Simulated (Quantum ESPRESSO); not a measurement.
# Which axis? Three views of PH₄I

PH₄I, tetragonal, space group P4/nmm (No. 129), with a = 6.442 Å and c = 4.645 Å. The picture shows the structure after relaxing cell and atoms with PBE in Quantum ESPRESSO.

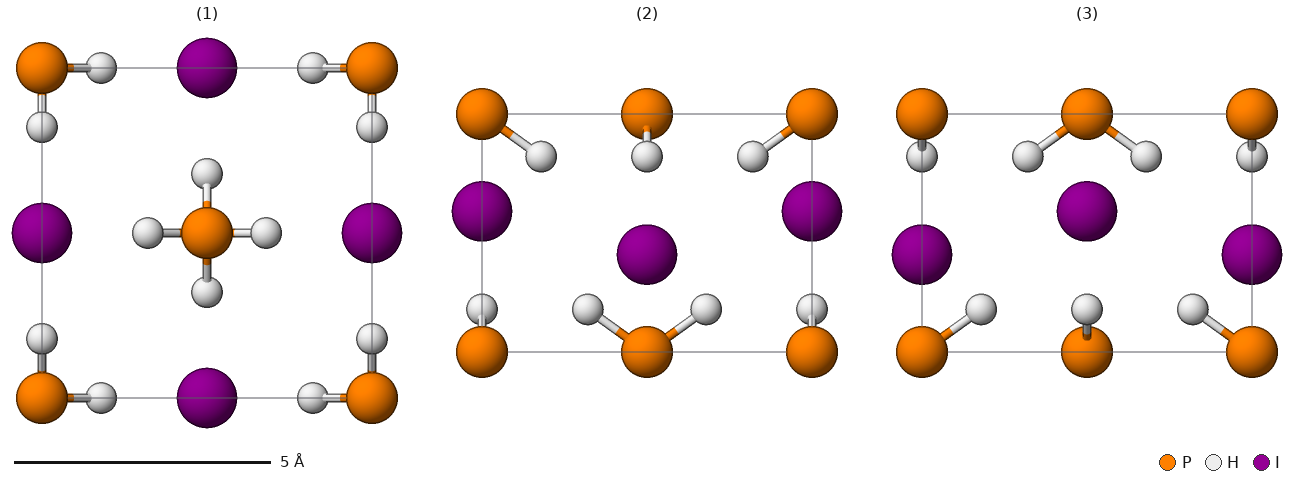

**Which panel looks down c?** Panel (1). Down c the outline of a tetragonal cell is a square, 6.44 Å on a side. The other two show rectangles of 6.44 by 4.64 Å.

Atoms that lie behind one another merge in such a view: the 26 balls drawn show at 16 places down a, 16 places down b and 21 places down c.

Whether PH₄I takes this structure at room conditions isn't tested here.

Cost of the run (Quantum ESPRESSO's pw.x, cell relaxation, PBE, PH4I, 12 atoms, k-mesh 4×4×4, cutoff 612.3 eV): 3.7 min of wall time on 8 MPI ranks of Arm Neoverse V1, shared host.

[This study's Quantum ESPRESSO runs used version 7.5.]
